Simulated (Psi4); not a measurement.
# S2O (Disulfur monoxide) at PBE/def2-TZVP

Aim: the energy change on altering one bond length of S2O (Disulfur monoxide) at PBE/def2-TZVP, from 2 runs. 

The calculation is run with Psi4 1.11.

**Measured values to compare with.**

From NIST CCCBDB, for the gas: dipole moment 1.47 D.

How close the calculation comes is told below.

## 1. The system as given

The species is S2O (3 atoms), meant as a singlet with charge 0. As SMILES, `O=S=S`. The shape is that of a PBE0-D4/def2-TZVP optimisation.

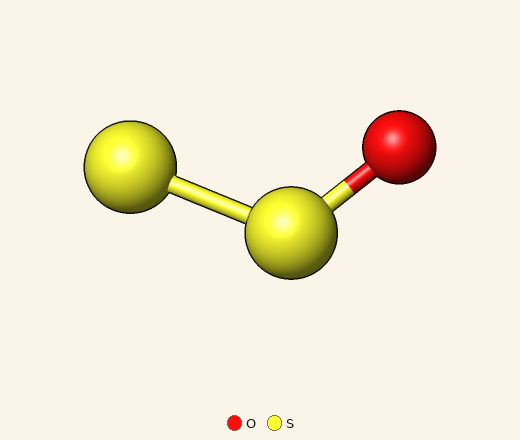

Viewed from a chosen angle; oxygen red, sulfur yellow.

## 2. A single-point energy at PBE/def2-TZVP

input.dat reads:

```
memory 2200 mb

molecule molecule1 {
  0 1
  O      0.451630     1.204020     0.493170
  S      0.529120    -0.205510     0.148940
  S     -0.980740    -0.998510    -0.642110
  units angstrom
  symmetry c1
  no_reorient
  no_com
}

set globals {
  puream true
  e_convergence 1e-09
  d_convergence 1e-08
  scf_type pk
  dft_radial_points 99
  dft_spherical_points 590
}

result, w = energy('pbe/def2-TZVP', return_wfn=True)
oeprop(w, 'MAYER_INDICES', 'MULLIKEN_CHARGES', 'DIPOLE', title='PBE')
```

Run with:

```console
$ psi4 input.dat output.dat -n 1
```

output.dat:

```text
[...]
  Running in c1 symmetry.
[...]
  Nuclear repulsion =  142.341724241183584
[...]
  Multiplicity = 1
[...]
  Nalpha       = 20
  Nbeta        = 20
[...]
    Number of basis functions: 105
[...]
   @RKS iter   1:  -871.02453331631614    2.20785e-01   7.98953e-03 ADIIS/DIIS
[...]
   @RKS iter  14:  -871.24745521321893   -2.50111e-12   9.73415e-10 DIIS
[...]
    Orbital Energies [Eh]
    ---------------------
    Doubly Occupied:
       1A    -88.183702     2A    -88.074953     3A    -18.793850
       4A     -7.796606     5A     -7.702218     6A     -5.817434
       7A     -5.816287     8A     -5.811282     9A     -5.722213
      10A     -5.721864    11A     -5.714333    12A     -1.005097
      13A     -0.752469    14A     -0.549022    15A     -0.417986
      16A     -0.415243    17A     -0.408068    18A     -0.289587
      19A     -0.271116    20A     -0.251860
[...]
  @RKS Final Energy:  -871.24745521321893
   => Energetics <=
    Nuclear Repulsion Energy =            142.3417242411835844
    One-Electron Energy =               -1485.9479770439197637
    Two-Electron Energy =                 531.9302599641167717
    DFT Exchange-Correlation Energy =     -59.5714623745994700
    Empirical Dispersion Energy =           0.0000000000000000
    VV10 Nonlocal Energy =                  0.0000000000000000
    Total Energy =                       -871.2474552132189274
[...]
 Multipole Moments:
 ------------------------------------------------------------------------------------
     Multipole            Electronic (a.u.)      Nuclear  (a.u.)        Total (a.u.)
 ------------------------------------------------------------------------------------
 L = 1.  Multiply by 2.5417464519 to convert [e a0] to [Debye]
 Dipole X            :          6.9728377           -6.8273537            0.1454839
 Dipole Y            :         17.7021767          -18.2021444           -0.4999677
 Dipole Z            :          7.3789261           -7.4556499           -0.0767237
 Magnitude           :                                                    0.5263267
[...]
  Mulliken Charges: (a.u.)
   Center  Symbol    Alpha    Beta     Spin     Total
       1     O     4.14532  4.14532  0.00000 -0.29064
       2     S     7.80147  7.80147  0.00000  0.39706
       3     S     8.05321  8.05321  0.00000 -0.10642
   Total alpha = 20.00000, Total beta = 20.00000, Total charge = -0.00000
  Mayer Bond Indices:
[...]
```

Wall time 17 s (1 thread of Intel Xeon at 2.50GHz (Skylake/Cascade Lake), shared host); peak memory 0.85 GiB.

## 3. The distorted shape: energy and gradient at PBE/def2-TZVP

os2.xyz reads:

```xyz
3
OS2
O      0.412887     1.908753     0.665277
S      0.529120    -0.205510     0.148940
S     -0.980740    -0.998510    -0.642110
```

job.py reads:

```python
import psi4

psi4.set_memory(2200000000)
psi4.set_num_threads(1)
psi4.set_output_file('psi4.out', False)

with open('os2.xyz') as f:
    atoms = ''.join(f.readlines()[2:])
geom = psi4.geometry('0 1\n' + atoms + 'symmetry c1\nno_reorient\nno_com')

psi4.set_options(dict(puream=True, e_convergence=1e-09, d_convergence=1e-08, scf_type='pk', dft_radial_points=99, dft_spherical_points=590))

energy_value, wavefunction = psi4.gradient('pbe/def2-TZVP', return_wfn=True)
psi4.oeprop(wavefunction, 'MAYER_INDICES', 'QUADRUPOLE', 'DIPOLE', title='PBE')
print('gradient / Eh bohr^-1')
print(energy_value.np.round(6))
print(f'energy = {wavefunction.energy():.10f} Eh')
```

Run with:

```console
$ python job.py
```

psi4.out:

```text
[...]
  Running in c1 symmetry.
[...]
  Nuclear repulsion =  122.606837766228395
[...]
  Multiplicity = 1
[...]
  Nalpha       = 20
  Nbeta        = 20
[...]
    Number of basis functions: 105
[...]
   @RKS iter   1:  -870.41292884588472    2.55897e-01   1.13448e-02 DIIS/ADIIS
[...]
   @RKS iter  18:  -871.12113618616706   -5.68434e-13   1.43033e-09 DIIS
[...]
    Orbital Energies [Eh]
    ---------------------
    Doubly Occupied:
       1A    -88.183005     2A    -88.124951     3A    -18.780865
       4A     -7.797814     5A     -7.749435     6A     -5.817616
       7A     -5.816253     8A     -5.814614     9A     -5.769668
      10A     -5.767966    11A     -5.763160    12A     -0.818268
      13A     -0.779136    14A     -0.590187    15A     -0.398696
      16A     -0.370074    17A     -0.368884    18A     -0.266530
      19A     -0.254756    20A     -0.225564
[...]
  @RKS Final Energy:  -871.12113618616706
   => Energetics <=
    Nuclear Repulsion Energy =            122.6068377662283950
    One-Electron Energy =               -1446.5114752233580475
    Two-Electron Energy =                 512.0937716218512605
    DFT Exchange-Correlation Energy =     -59.3102703508886648
    Empirical Dispersion Energy =           0.0000000000000000
    VV10 Nonlocal Energy =                  0.0000000000000000
    Total Energy =                       -871.1211361861670639
[...]
  -Total Gradient:
     Atom            X                  Y                   Z
    ------   -----------------  -----------------  -----------------
       1       -0.003297043872     0.089905039595     0.022589055221
       2        0.001503091504    -0.088576332230    -0.022926343615
       3        0.001803004049    -0.001345009833     0.000336443270
[...]
 Multipole Moments:
 ------------------------------------------------------------------------------------
     Multipole            Electronic (a.u.)      Nuclear  (a.u.)        Total (a.u.)
 ------------------------------------------------------------------------------------
 L = 1.  Multiply by 2.5417464519 to convert [e a0] to [Debye]
 Dipole X            :          7.2382371           -7.4130630           -0.1748259
 Dipole Y            :          6.1657396           -7.5481255           -1.3823859
 Dipole Z            :          4.4197132           -4.8537691           -0.4340559
 Magnitude           :                                                    1.4594380
 L = 2.  Multiply by 1.3450342976 to convert [e a0^2] to [Debye ang]
 Quadrupole XX       :        -97.5627984           75.8240915          -21.7387068
 Quadrupole XY       :        -72.3830655           72.2548629           -0.1282026
[...]
```

Standard output:

```text
gradient / Eh bohr^-1
[[-0.003297  0.089905  0.022589]
 [ 0.001503 -0.088576 -0.022926]
 [ 0.001803 -0.001345  0.000336]]
energy = -871.1211361862 Eh
```

Run time: 37 s. Hardware: 1 thread of Intel Xeon at 2.50GHz (Skylake/Cascade Lake), shared host; peak memory 0.83 GiB.

## 4. Outcome

Level: PBE/def2-TZVP.

| quantity | value |
| --- | --- |
| first shape: total energy | -871.24746 Eh |
| first shape: dipole moment | 1.34 D |
| first shape: HOMO energy | -6.85 eV |
| first shape: LUMO energy | -4.65 eV |
| first shape: HOMO–LUMO gap | 2.20 eV |
| distorted shape: total energy | -871.12114 Eh |
| distorted shape: dipole moment | 3.71 D |
| distorted shape: HOMO energy | -6.14 eV |
| distorted shape: LUMO energy | -5.90 eV |
| distorted shape: HOMO–LUMO gap | 0.24 eV |
| distorted shape: largest force on an atom | 4.770 eV/Å |
| energy change with the O1–S2 bond stretched from 1.453 to 2.180 Å | 3.437 eV |

**Reading.** With the O1–S2 bond stretched from 1.453 to 2.180 Å the energy rises by 3.44 eV (79 kcal/mol). The first shape isn't relaxed at this level, so the change isn't measured from a minimum. A restricted reference can't describe the breaking bond well at this length. Mulliken charges (first shape) run from -0.29 on O1 to +0.40 on S2. Experiment gives 1.47 D for the dipole moment (NIST CCCBDB), so the computed value is 0.13 D (9 %) too low.
